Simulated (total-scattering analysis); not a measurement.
# Which pairs make the peaks of G(r)? The case of disordered 29SiO₂–37B₂O₃–34CaO (mol %)

600 atoms of disordered 29SiO₂–37B₂O₃–34CaO (mol %) at 1500 K were simulated by classical molecular dynamics, Buckingham and Coulomb pair potential of Guillot and Sator (Geochim. Cosmochim. Acta 71, 1249 (2007)) with the boron terms of Wang et al. (J. Non-Cryst. Solids 498, 294 (2018)). The density is 2.60 g/cm³. All curves are averages over 8.0 ps. How it was made: 600 atoms placed at random at 2.36 g/cm³, melted at 3300 K for 8 ps, cooled at 150 K/ps.

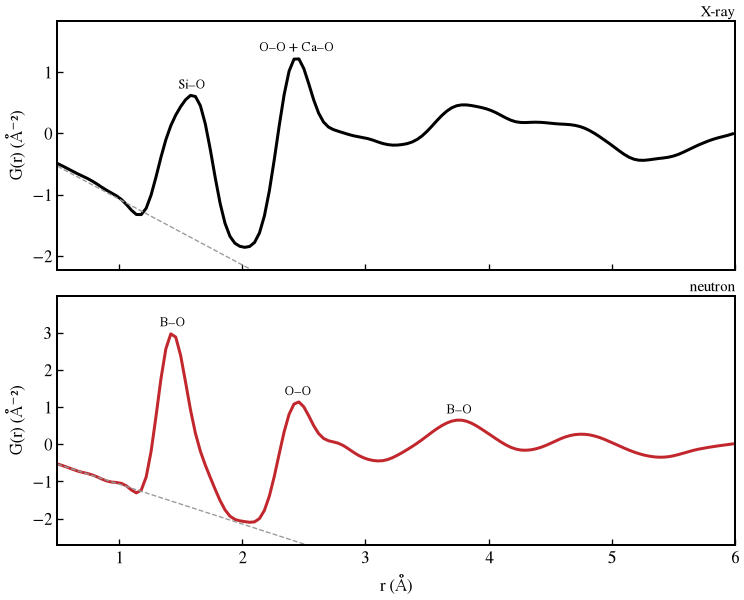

In the X-ray curve the peak at 1.59 Å comes mainly from Si–O pairs and that at 2.44 Å from O–O and Ca–O pairs together. In the neutron curve the peak at 1.43 Å comes mainly from B–O pairs, that at 2.45 Å from O–O pairs and that at 3.76 Å from B–O pairs. X-rays bring out Ca–O (24 % of their weight at Q = 0, 10 % for neutrons), neutrons B–O (30 % against 13 %). For neutrons the sample is taken to hold ¹¹B alone, not the natural mixture. The dashed line is −4πρ₀r, with 0.0854 atoms per Å³; G(r) runs along it at small r, where there are no pairs. The curves include the broadening of a measurement up to Q = 25 Å⁻¹ with a Lorch window.

Cost of the run (LAMMPS, dynamics of 68122 steps in all, Ca61Si51B130O358, 600 atoms): 3.6 min of wall time on 1 thread of Arm Neoverse V1, shared host.
